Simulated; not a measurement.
# Optical response of a layer of Te2Pt, part 2 of 2

Wanted: the polarisability per area and the absorbance of a Te2Pt sheet.

DFT, PBE, plane-wave PAW, default files, scalar-relativistic, independent-particle optical response without local fields.

So far: The structure; Relaxation.

## Step 3: Ground state and bands

The self-consistent density comes first; it also tells whether there is a gap, which decides the occupations and the need for a Drude term.

This step: DFT, PBE, plane-wave PAW, default files, scalar-relativistic, ground state.

The cell differs from the one that the last finished run ended in (c 29.001 → 17.780 Å).

The input, input.yaml:

```yaml
crystal:
  lattice:
    - [4.0235176346, 0.0, 0.0]
    - [-2.0117588173, 3.4844684842, 0.0]
    - [0.0, 0.0, 17.78]
  atoms:
    - { symbol: Pt, position: [0.3333333333, 0.6666666667, 0.5] }
    - { symbol: Te, position: [0.0, 0.0, 0.578206291] }
    - { symbol: Te, position: [0.6666666667, 0.3333333333, 0.421793709] }
kpoints:
  mp_grid: { grid: [8, 8, 1] }
  band_path:
    path:
      - [0.0, 0.0, 0.0]
      - [0.5, 0.0, 0.0]
      - [0.33333333, 0.33333333, 0.0]
      - [0.0, 0.0, 0.0]
    npoints: 20
scf:
  occupations: { method: fermi_dirac, width: 0.05 }
  n_extra_bands: 7
hamiltonian:
  xc: pbe
  pseudopotentials: { kind: paw }
output:
  forces: true
  stress: true
  populations: true
  write_bands: true
```

Started as:

```sh
$ dft run input.yaml --threads 4 --pin off --max-ram 8192MiB --backend cpu --events-out ev --progress --plain --runs-dir out
```

Numbers of over 12 decimals in the logs are rounded to 6 here.

The log of the run:

```text
[...]
Crystal: 3 atoms, lattice volume = 249.272 Å³
Basis set: ecut = 420 eV, 4895 PW (Γ), exchange–correlation on 54×54×240 points (8 copies of the dense FFT grid, shifted against one another)
Bands: 32, of which v1, the nominal top of the filled ones, is band 25 counted from 1 (24 counted from 0)
Symmetry: 12 space group operations
[...]
k-points: 10 of 64
[...]
SCF iter   1: F=—  HF=-26484.020923 eV  |F-HF|=—  |Δ(HF+E_count)|=         —  Δρ=1.91e-3  dr2=9.14e-3  ethr=1.77e-3  ⟨swp⟩=8.9  Hψ=1596  notcnv=0  defer=3
[...]
SCF iter   7: F=-26484.020554 eV  HF=-26484.020554 eV  |F-HF|=2.43e-8  |Δ(HF+E_count)|=   2.11e-7  Δρ=2.09e-6  dr2=1.31e-8  ethr=2.00e-10  ⟨swp⟩=12.8  Hψ=1516  notcnv=0
SCF 1 converged in 7 iterations: F = -26484.020554 eV  dr2 = 1.31e-8
[...]
NSCF: frozen V_eff on 61 k-points
SCF converged after 7 iterations
Free energy (F): -26484.020554 eV
[...]
Internal energy: -26484.020500 eV  (E = F + TS)
E sigma→0 (E₀):  -26484.020527 eV
Entropy (-TS):   -0.000054 eV (-0.018 meV/atom)
Fermi energy:    0.899683 eV
[...]
--- Forces (eV/Å), atoms counted from 1 ---
  atom   1  Pt     0.00000000     0.00000000     0.00000000
  atom   2  Te    -0.00000000    -0.00000000    -0.00648188
  atom   3  Te     0.00000000     0.00000000     0.00648188
  max |Σ_I F_I| component: 2.60e-18 eV/Å
--- Stress (GPa, compression-positive) ---
       -0.018706      -0.000000       0.000000
       -0.000000      -0.018706      -0.000000
        0.000000      -0.000000      -0.011650
  P = ⅓ Tr σ = -0.0164 GPa (-0.164 kbar)
--- Band table (eV; the first three rows and the last of 10) ---
  k-point 0: bands = [... 21 lower, -1.3387, -0.0945, 0.5413, 0.5413, 2.8711, 2.8711, 4.3231, 4.6463, ... 3 higher]
  k-point 1: bands = [... 21 lower, -1.6446, 0.0308, 0.1783, 0.3879, 1.9244, 2.6664, 4.7254, 5.0542, ... 3 higher]
  k-point 2: bands = [... 21 lower, -2.1401, -0.7000, -0.1784, 0.1057, 1.3473, 2.5189, 4.4704, 5.3938, ... 3 higher]
  k-point 9: bands = [... 21 lower, -2.4550, -2.0019, -1.0933, -0.9994, 1.5161, 1.8664, 4.8907, 6.8352, ... 3 higher]
--- Löwdin populations: 3 sites ---
  site symbol       q [e]
     0     Pt     17.7197
     1     Te     16.0211
     2     Te     16.0211
  spilling = 0.004761 (of n_electrons = 50.000000)
```

Wall time 3.1 s (4 threads of Intel Xeon 6975P-C (Granite Rapids), shared host); peak memory 0.7 GiB.

Read-outs, printed or worked out from the files:

- free energy: -26484.0206 eV
- Fermi energy: 0.8997 eV
- gap by band count: 0.7918 eV
- electrons: 50
- symmetry operations: 12
- gap on the path: 0.7576 eV
- least direct gap on the path: 1.040 eV

There is a gap, 0.76 eV on the path, so no carriers' term is needed. The cell is left with forces up to 0.01 eV/Å after its relaxation.

The electronic bands at the labelled points (eV, zero at the Fermi level; v1 is the highest filled band, c1 the lowest empty one):

```csv
point,v4,v3,v2,v1,c1,c2,c3,c4
Γ,-2.24,-0.99,-0.36,-0.36,1.97,1.97,3.42,3.75
M,-3.21,-2.90,-2.40,-1.96,1.31,1.71,2.81,4.67
K,-3.40,-2.80,-2.00,-2.00,0.73,0.73,4.06,6.22
Γ,-2.24,-0.99,-0.36,-0.36,1.97,1.97,3.42,3.75
```

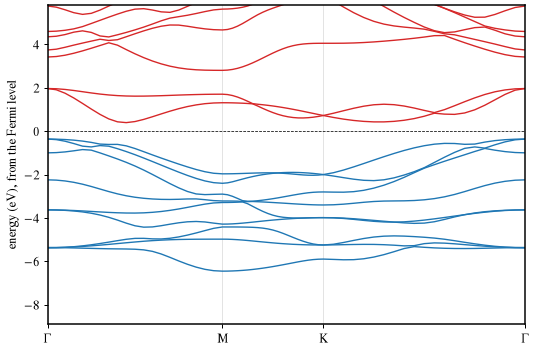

Electronic bands along the path; lines of filled and empty bands in two colours.

## Step 4: Spectrum

With the density converged, the vertical transitions are summed over the zone.

This step: DFT, PBE, plane-wave PAW, default files, scalar-relativistic, independent-particle optical response without local fields.

input.yaml, the sections that differ from step 3:

```yaml
kpoints:
  mp_grid: { grid: [8, 8, 1] }
scf:
  occupations: { method: fixed }
output:
  optics:
    e_range: [0, 10]
    de: 0.05
    sigma: 0.1
    nscf_kmesh: { grid: [15, 15, 1] }
    bands: { spectra_wanted_up_to: 10 }
# crystal, hamiltonian: as in step 3
```

The log of the run:

```text
[...]
Crystal: 3 atoms, lattice volume = 249.272 Å³
Basis set: ecut = 420 eV, 4895 PW (Γ)
Bands: 30, of which v1, the nominal top of the filled ones, is band 25 counted from 1 (24 counted from 0)
Symmetry: 12 space group operations
[...]
k-points: 10 of 64
[...]
SCF iter   1: F=—  HF=-26484.021330 eV  |F-HF|=—  |Δ(HF+E_count)|=         —  Δρ=1.91e-3  dr2=9.06e-3  ethr=1.77e-3  ⟨swp⟩=5.6  Hψ=1133  notcnv=0  defer=29
[...]
SCF iter  10: F=-26484.020564 eV  HF=-26484.020564 eV  |F-HF|=0.00e0  |Δ(HF+E_count)|=  2.91e-11  Δρ=1.83e-8  dr2=6.43e-13  ethr=1.00e-12  ⟨swp⟩=12.2  Hψ=1273  notcnv=0
SCF 1 converged in 10 iterations: F = -26484.020564 eV  dr2 = 6.43e-13
[...]
output.optics: what the bands over the 55 summed would add to eps1, eps2 and the energy-loss function is held between a lower and an upper bound (10 Lanczos steps). eps1, eps2 and their loss function (loss_summed_bands) are given on every row as the summed bands alone make them. Along an axis, on a row where the two bounds hold the loss function to about 1 % of the greater of itself and 0.5 % of |1/eps|, its cell (loss_completed) is given, with the completed eps1 and eps2 that it is formed of (a cell that is left empty reads nan in the table and null in the record). The two bounds hold it so along every axis on all 201 rows up to 10.000 eV. [rest of the remark cut]
SCF converged after 10 iterations
Free energy (F): -26484.020564 eV
[...]
Internal energy: -26484.020564 eV  (E = F + TS)
E sigma→0 (E₀):  -26484.020564 eV
Fermi energy:    0.541232 eV
[...]
--- Band table (eV; the first three rows and the last of 10) ---
  k-point 0: bands = [... 21 lower, -1.3387, -0.0945, 0.5412, 0.5412, 2.8710, 2.8710, 4.3235, 4.6468, ... 1 higher]
  k-point 1: bands = [... 21 lower, -1.6447, 0.0308, 0.1782, 0.3878, 1.9244, 2.6663, 4.7257, 5.0554, ... 1 higher]
  k-point 2: bands = [... 21 lower, -2.1402, -0.7000, -0.1785, 0.1057, 1.3473, 2.5188, 4.4704, 5.3941, ... 1 higher]
  k-point 9: bands = [... 21 lower, -2.4550, -2.0020, -1.0934, -0.9995, 1.5161, 1.8664, 4.8906, 6.8352, ... 1 higher]
```

Run time: 20 s. Hardware: 4 threads; peak memory 1.2 GiB.

This step gave:

| Item | Value |
| --- | --- |
| static polarisability along x | 12.66 Å |
| onset (0.5 % absorbance, or the direct gap if higher) | 1.040 eV |
| strongest absorbance peak | 5.177 eV |
| peak absorbance | 20.48 % |
| least direct gap on the mesh | 1.040 eV |
| bands summed | 55 |
| spectra valid up to | 14.60 eV |
| program's estimate of the k-sum error in Im epsilon | 0.14 % |
| electrons in the f-sum | 21.64 |

The absorbance of the free sheet, E ∥ x or y has structure finer than the step of the table below, so its rows give means over 0.5 eV, whole bins alone (the curve runs from 0 to 10 eV). Peaks (eV: height): 1.40: 18.6, 2.30: 13.7, 3.45: 12.6, 4.70: 17.2, 5.20: 20.4.

Table of absorbance of the free sheet, E ∥ x or y by photon energy; means over each step:

```csv
photon energy (eV),"absorbance of the free sheet, E ∥ x or y (%)"
0.5,0
1.0,5.25
1.5,15.6
2.0,11.2
2.5,12.5
3.0,8.71
3.5,9.11
4.0,4.99
4.5,10.9
5.0,16.9
5.5,15.0
6.0,11.7
6.5,6.73
7.0,5.85
7.5,4.79
8.0,5.42
8.5,7.77
9.0,7.93
9.5,9.04
```

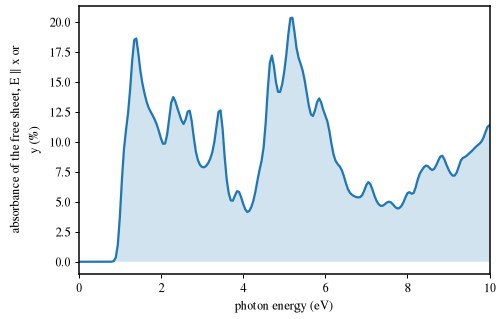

Absorbance of the free sheet, E ∥ x or y, plotted against photon energy.

The Im polarisability per area, E ∥ x or y has structure finer than the step of the table below, so its rows give means over 1 eV, whole bins alone (the curve runs from 0 to 10 eV). Peaks (eV: height): 1.4: 26.8, 5.2: 7.90.

Im polarisability per area, E ∥ x or y against photon energy; means over each step:

```csv
photon energy (eV),"Im polarisability per area, E ∥ x or y (Å)"
1,10.2
2,11.4
3,6.07
4,2.56
5,6.19
6,3.34
7,1.33
8,1.21
9,1.54
```

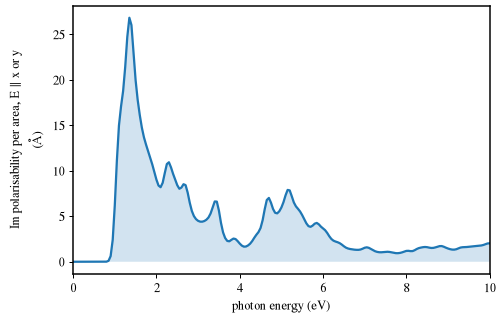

Im polarisability per area, E ∥ x or y, plotted against photon energy.

Table of Re polarisability per area, E ∥ x or y by photon energy:

```csv
photon energy (eV),"Re polarisability per area, E ∥ x or y (Å)"
0.0,12.7
0.5,14.1
1.0,26.8
1.5,0.942
2.0,-0.180
2.5,-1.28
3.0,-1.28
3.5,-2.92
4.0,-0.0745
4.5,3.62
5.0,1.39
5.5,-2.91
6.0,-2.93
6.5,-2.49
7.0,-1.33
7.5,-0.984
8.0,-0.392
8.5,-0.430
9.0,-0.648
9.5,-0.366
10.0,-0.721
```

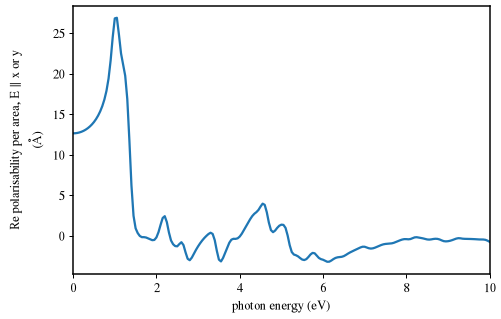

Re polarisability per area, E ∥ x or y, plotted against photon energy.

## Step 5: Static response with local fields

Perturbation theory gives the static response with local fields and the functional's kernel, and it needs no empty bands.

This step: DFT, PBE, plane-wave PAW, default files, scalar-relativistic, static field response by perturbation theory with local fields.

input.yaml, the sections that differ from step 4:

```yaml
crystal:
  lattice:
    - [4.0235176346, 0.0, 0.0]
    - [-2.0117588173, 3.4844684842, 0.0]
    - [0.0, 0.0, 17.78]
  atoms:
    - { symbol: Pt, position: [0.3333333333, 0.6666666667, 0.5] }
    - { symbol: Te, position: [0.0, 0.0, 0.578206291] }
    - { symbol: Te, position: [0.6666666667, 0.3333333333, 0.421793709] }
  periodic: [true, true, false]
dielectric: {}
# kpoints, scf, hamiltonian: as in step 4
# output: removed
```

The log of the run:

```text
[...]
Warning: crystal.symmetry: narrowed to the stabiliser of the run's FFT grids — unitary ops 12 → 6. A dielectric: run reduces its k-points by its symmetry operations and, unless it solves one direction alone, fills in the field directions that it does not solve by them, which is exact only for operations that map its FFT grids onto themselves: under any other, a row that it fills in would bear another direction's share of the grids' error, or an atom's Born charges a like atom's. Excluded: 6 operations. The run can therefore solve more perturbations, solve them on more k-points, or both, and cost more. [rest of the remark cut]
[...]
Crystal: 3 atoms, lattice volume = 411.650 Å³
Basis set: ecut = 420 eV, 8103 PW (Γ), exchange–correlation on 54×54×400 points (8 copies of the dense FFT grid, shifted against one another)
Bands: 30, of which v1, the nominal top of the filled ones, is band 25 counted from 1 (24 counted from 0)
Symmetry: 12 space group operations
k-points: 21 of 64 (irreducible under 2 space group operations, time reversal used)
[...]
SCF iter   1: F=—  HF=-26484.023742 eV  |F-HF|=—  |Δ(HF+E_count)|=         —  Δρ=1.44e-3  dr2=8.21e-3  ethr=1.77e-3  ⟨swp⟩=7.6  Hψ=3036  notcnv=0  defer=62
[...]
SCF iter   9: F=-26484.020544 eV  HF=-26484.020544 eV  |F-HF|=2.95e-10  |Δ(HF+E_count)|=   1.08e-9  Δρ=5.34e-8  dr2=8.27e-12  ethr=1.00e-12  ⟨swp⟩=20.8  Hψ=4102  notcnv=0
SCF 1 converged in 9 iterations: F = -26484.020544 eV  dr2 = 8.27e-12
[...]
DFPT response loops at Γ: preconditioner auto → none (the input reference at scf.mixing.eps_inf says where Resta's filter doesn't serve); β = 0.50; Broyden in place of MSR1
── the response to a field inside a basis, on 14×14×1 k-points: an SCF that follows is theirs, and a resumed run solves both again ──
Bands: 26, of which v1, the nominal top of the filled ones, is band 25 counted from 1 (24 counted from 0)
k-points: 56 of 196 (irreducible under 2 space group operations, time reversal used)
[...]
Eigensolver: Dense (56 Hₖ)
SCF iter   1: F=—  HF=-26484.002548 eV  |F-HF|=—  |Δ(HF+E_count)|=         —  Δρ=1.02e-4  dr2=2.49e-5  ethr=1.00e-1
[...]
SCF iter   4: F=-26484.002547 eV  HF=-26484.002547 eV  |F-HF|=1.52e-7  |Δ(HF+E_count)|=   2.37e-7  Δρ=3.49e-6  dr2=8.22e-8  ethr=8.10e-9
SCF 1 converged in 4 iterations: F = -26484.002547 eV  dr2 = 8.22e-8
[...]
SCF converged after 9 iterations
Free energy (F): -26484.020544 eV
[...]
Internal energy: -26484.020544 eV  (E = F + TS)
E sigma→0 (E₀):  -26484.020544 eV
Fermi energy:    -4.770988 eV
[...]
--- Band table (eV; the first three rows and the last of 21) ---
  k-point 0: bands = [... 21 lower, -6.6510, -5.4067, -4.7710, -4.7710, -2.4412, -2.4412, -0.9706 (-0.9711°), -0.6833, ... 1 higher]
  k-point 1: bands = [... 21 lower, -6.9569, -5.2814, -5.1340, -4.9244, -3.3878, -2.6459, -0.5536 (-0.5549°), -0.3148, ... 1 higher]
  k-point 2: bands = [... 21 lower, -7.4524, -6.0123, -5.4907, -5.2066, -3.9650, -2.7934, -0.8419 (-0.8418°), 0.1067, ... 1 higher]
  k-point 20: bands = [... 21 lower, -7.6484, -7.0329, -6.6863, -5.7406, -3.9792, -3.1908, -0.2941, 0.6511, ... 1 higher]
  ° read free of the cell's end (the report's vacuum.weakly_bound_levels)
--- Dielectric response (ions clamped): 3 representative field directions + reference, inside a basis on a mesh of 196 k-points (Σ response iterations 15) ---
  ε∞ (high-frequency dielectric tensor):
        6.033204    -0.000000     0.000000
       -0.000000     6.033204    -0.000000
        0.000000    -0.000000     1.188216
  α∞ (the layer's polarisability for a field applied outside it; Å, Gaussian; ε∞ is over the cell's 29.362 Å):
       11.760363    -0.000000     0.000000
       -0.000000    11.760363    -0.000000
        0.000000    -0.000000     0.439778
  Born effective charges Z* (e; rows j = field, columns β = displacement):
    site 0:
         1.47890   -0.00000    0.00000
        -0.00000    1.47890   -0.00000
         0.00000   -0.00000   -0.05218
    site 1:
        -0.73945    0.00000   -0.00000
         0.00000   -0.73945    0.00000
        -0.00000    0.00000    0.02609
    site 2:
        -0.73945    0.00000   -0.00000
         0.00000   -0.73945    0.00000
        -0.00000    0.00000    0.02609
  Z* charge neutrality: 3.039e-3 e pre-enforcement
  solved inside a basis spanned on kpoints, on 14×14×1 k-points, its susceptibility summed on 16×16×2: ε∞ is read to err by 2.3e-2, Z* by 2.2e-2 e (field_mesh: kpoints solves on kpoints); Z* is corrected for what the basis lacks
```

Run time: 71 s. Hardware: 4 threads; peak memory 1.8 GiB; 3.3 min of CPU time.

Read-outs, printed or worked out from the files:

| Quantity | Value |
| --- | --- |
| static polarisability along x | 11.76 Å |

Polarisability per area with local fields (Å):

```
11.76  0.00  0.00
 0.00 11.76  0.00
 0.00  0.00  0.44
```

Diagonal elements. Born, by row:

```csv
atom,Z*xx (e),Z*yy (e),Z*zz (e)
Pt1,1.479,1.479,-0.052
Te2,-0.739,-0.739,0.026
Te3,-0.739,-0.739,0.026
```

The principal values of the polarisability per area with local fields are 0.44, 11.76 and 11.76 Å.

## Step 6: Summary of results

```
gap on the path                                                   : 0.758 eV
least direct gap on the path                                      : 1.04 eV
static polarisability along x                                     : 12.7 Å
onset (0.5 % absorbance, or the direct gap if higher)             : 1.04 eV
strongest absorbance peak                                         : 5.18 eV
peak absorbance                                                   : 20.5 %
static polarisability along x (static response with local fields) : 11.8 Å
```

At this level (PBE, independent particles) the Te2Pt sheet has a static in-plane polarisability of 12.66 Å (11.76 Å with local fields) and absorbs 13.3 % of green light at normal incidence. The gap is indirect (0.76 eV), so absorption without phonons can begin only at the direct gap of 1.04 eV. Lines 0.1 eV wide carry a tail of absorption under the direct gap, past the threshold already at 0.91 eV. In the base run the highest peak of the absorbance is 20.5 % of normally incident light, at 5.18 eV (E ∥ x, up to 10 eV). With local fields and the functional's kernel the static response is 11.8 against 12.7 for independent particles (-7 %). In the base spectrum excitons and phonon-assisted transitions are missing, and so are local fields; PBE gaps are as a rule too small, which pulls the onset down and the polarisability up. In the base run ε includes the program's bounded estimate of what the bands above those summed add. Spin-orbit coupling is left out although heavy atoms are present. In the base run the cell is 17.8 Å high, and the in-plane polarisability is (ε − 1) times that height over 4π; a run in another cell uses its own height.

[Logs are printed without paths, hosts, clocks, repeated set-up lines and the standing remarks that a program may print on its own settings, such as how far it seeks lower states.]

[Hosts, paths, dates, database ids (printed as entryN), source tags and the programs' standing remarks are cut or masked in the printed files.]
